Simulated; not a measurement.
**BH5OSi2: a few dozen steps of dynamics**

What does BH5OSi2 do in its first 30 fs with a Langevin thermostat, with the temperature set to 300 K?

Program: an electronic-structure code, Gaussian basis. Level of theory: r2SCAN/def2-SVP. These are calculated values, not measurements.

### Step 1. The relaxed structure

The geometry comes from an earlier relaxation with PBE0-D4 in a triple-zeta def2 set; it is a stationary point, not always the lowest conformer.

SMILES `[SiH3][SiH]1BO1`, 9 atoms, charge 0, spin multiplicity 1.

Atoms are counted from 1 here; the program's logs count them from 0.

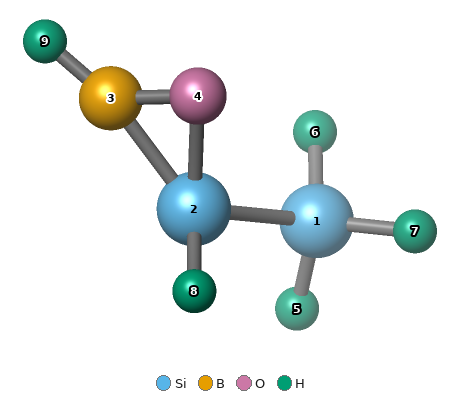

The structure; silicon blue, boron amber, oxygen pink, hydrogen teal; atoms are numbered from 1 in the order of the file.

### Step 2. Dynamics

in.yaml

```yaml
crystal:
  periodic: [false, false, false]
  atoms:
    - {symbol: Si, position_ang: [-0.645474, 0.995388, -1.135418]}
    - {symbol: Si, position_ang: [0.112226, -0.860228, 0.055217]}
    - {symbol: B, position_ang: [0.582848, -0.864767, 1.904157]}
    - {symbol: O, position_ang: [1.529975, -0.483295, 1.043835]}
    - {symbol: H, position_ang: [-1.967347, 0.665198, -1.733359]}
    - {symbol: H, position_ang: [-0.799820, 2.143749, -0.205468]}
    - {symbol: H, position_ang: [0.293956, 1.365378, -2.227782]}
    - {symbol: H, position_ang: [0.398086, -2.037296, -0.807428]}
    - {symbol: H, position_ang: [0.583952, -0.970427, 3.089046]}
basis:
  gaussian: {orbitals: def2-SVP}
hamiltonian: {xc: {name: r2SCAN}}
md: {timestep: 1 fs, n_steps: 30, ensemble: nvt_langevin, temperature: 300, initial_velocities: maxwell_boltzmann, friction: 0.01, seed: 610}
```

Run with:

```console
$ dft run in.yaml --threads 2 --pin off --events-out ev --progress --plain --max-ram 4352MiB
```

Output, shortened:

```text
Functional definition: r2SCAN
  name "r2SCAN"
  cite "Furness, Kaplan, Ning, Perdew & Sun, J. Phys. Chem. Lett. 11, 8208 (2020) doi:10.1021/acs.jpclett.0c02405"
  cite "Furness, Kaplan, Ning, Perdew & Sun, J. Phys. Chem. Lett. 11, 9248 (2020) doi:10.1021/acs.jpclett.0c03077"
  parent r2scan
[...]
979 factors; their error is unknown
[...]
mean field -18549.96615843 eV, -681.6986827036 hartree, gradient 5.6e-6 eV, S^2 0.000000; 0 other end points of the search recorded, 0 dependent functions left out
[...]
reference -18549.96616932 eV, -681.6986831038 hartree; 23, 23 occupied and 66, 66 virtual orbitals, 979 factors
md step     0: t =     0.00 fs  T =   266.7 K  F+E_penalty+E_count = -18549.96615843 eV  E_kin = 0.310224 eV  (27 SCF iters)
[...]
md step     7: t =     7.00 fs  T =   145.6 K  F+E_penalty+E_count = -18549.79116023 eV  E_kin = 0.169401 eV  (30 SCF iters)
[...]
md step    14: t =    14.00 fs  T =   134.2 K  F+E_penalty+E_count = -18549.77746822 eV  E_kin = 0.156118 eV  (31 SCF iters)
[...]
md step    21: t =    21.00 fs  T =   219.2 K  F+E_penalty+E_count = -18549.89222846 eV  E_kin = 0.254957 eV  (29 SCF iters)
[...]
md step    28: t =    28.00 fs  T =   134.8 K  F+E_penalty+E_count = -18549.82603008 eV  E_kin = 0.156786 eV  (31 SCF iters)
[...]
md step    29: t =    29.00 fs  T =   149.9 K  F+E_penalty+E_count = -18549.82880825 eV  E_kin = 0.174367 eV  (30 SCF iters)
[...]
md step    30: t =    30.00 fs  T =   167.1 K  F+E_penalty+E_count = -18549.84950547 eV  E_kin = 0.194346 eV  (28 SCF iters)
Total energy: -18549.84951638 eV, -681.6943961874 hartree
Atom 0 at    -0.578370     1.023238    -1.166716 Å, force     0.281292     0.237380    -0.316544 eV/Å
Atom 1 at     0.046836    -0.876079     0.046712 Å, force    -0.099330    -0.276066    -0.044605 eV/Å
Atom 2 at     0.516967    -0.832819     1.924740 Å, force    -0.865294     0.179726     0.851024 eV/Å
Atom 3 at     1.506301    -0.604413     1.084214 Å, force     0.587843     0.195755     0.110782 eV/Å
Atom 4 at    -1.894983     0.726098    -1.794556 Å, force    -0.221410     0.034290     0.126800 eV/Å
Atom 5 at    -0.578251     2.276736    -0.359564 Å, force    -0.295357    -0.141891     0.370345 eV/Å
Atom 6 at     0.294835     1.457591    -2.289368 Å, force     0.274868    -0.300138    -0.224796 eV/Å
Atom 7 at     0.324839    -2.128114    -0.735366 Å, force    -0.108359     0.225808    -0.048414 eV/Å
Atom 8 at     0.309468    -0.777694     3.147971 Å, force     0.445745    -0.154863    -0.824592 eV/Å
Dipole moment:    -0.171628    -0.050651    -0.022926 e Å
```

Run time: 73 s. Hardware: 2 threads of Arm Neoverse V2, shared host.

### Step 3. The trajectory

Every 2 steps, with energies from the start:

```tsv
time (fs)	T (K)	potential (meV)	B3–H9 (Å)
0.0	267	0.0	1.190
2.0	235	42.3	1.232
4.0	196	110.0	1.251
6.0	164	151.5	1.233
8.0	126	201.2	1.196
10.0	82	253.5	1.163
12.0	88	238.5	1.171
14.0	134	188.7	1.212
16.0	168	164.3	1.253
18.0	204	127.3	1.252
20.0	221	83.0	1.214
22.0	195	82.5	1.168
24.0	154	103.5	1.158
26.0	185	108.1	1.199
28.0	135	140.1	1.242
30.0	167	116.7	1.242
```

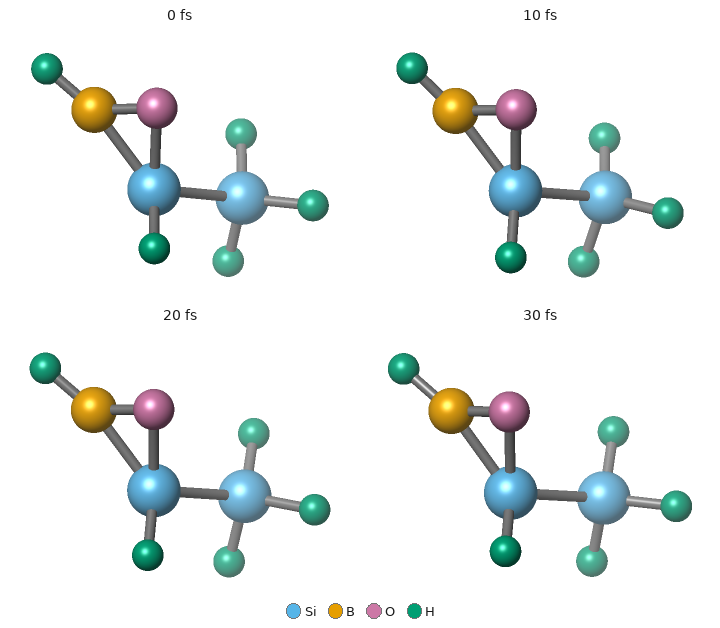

Four frames; sticks are those of the first frame.

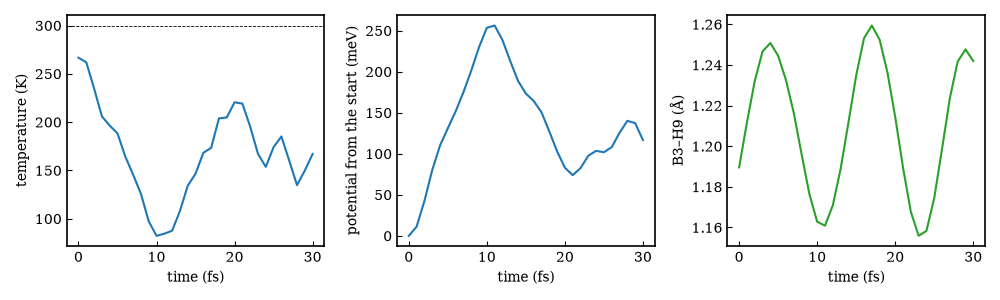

Temperature (the set value dashed), potential energy and the bond that swings most.

Positions (Å) and forces (eV/Å) at 30.0 fs:

```xyz
9

Si   -0.578    1.023   -1.167    0.281    0.237   -0.317
Si    0.047   -0.876    0.047   -0.099   -0.276   -0.045
B     0.517   -0.833    1.925   -0.865    0.180    0.851
O     1.506   -0.604    1.084    0.588    0.196    0.111
H    -1.895    0.726   -1.795   -0.221    0.034    0.127
H    -0.578    2.277   -0.360   -0.295   -0.142    0.370
H     0.295    1.458   -2.289    0.275   -0.300   -0.225
H     0.325   -2.128   -0.735   -0.108    0.226   -0.048
H     0.309   -0.778    3.148    0.446   -0.155   -0.825
```

### Step 4. Results

| quantity | value |
| --- | --- |
| length | 30 steps of 1.0 fs |
| temperature, first and last frame | 267, 167 K |
| temperature, second half | mean 177 K, from 135 to 221 K |
| swing of the potential | 256 meV |
| range of B3–H9 | 1.156 to 1.259 Å |

From 267 K at the start the temperature swings between 82 and 267 K: with 9 atoms it has no steady value yet; starting near a minimum, about half of the kinetic energy flows into the potential. The first value differs from the one set because the log counts other degrees of freedom than the draw of velocities did. B3–H9 swings most, by 0.10 Å; no bond breaks. A run of 30 fs gives no averages.
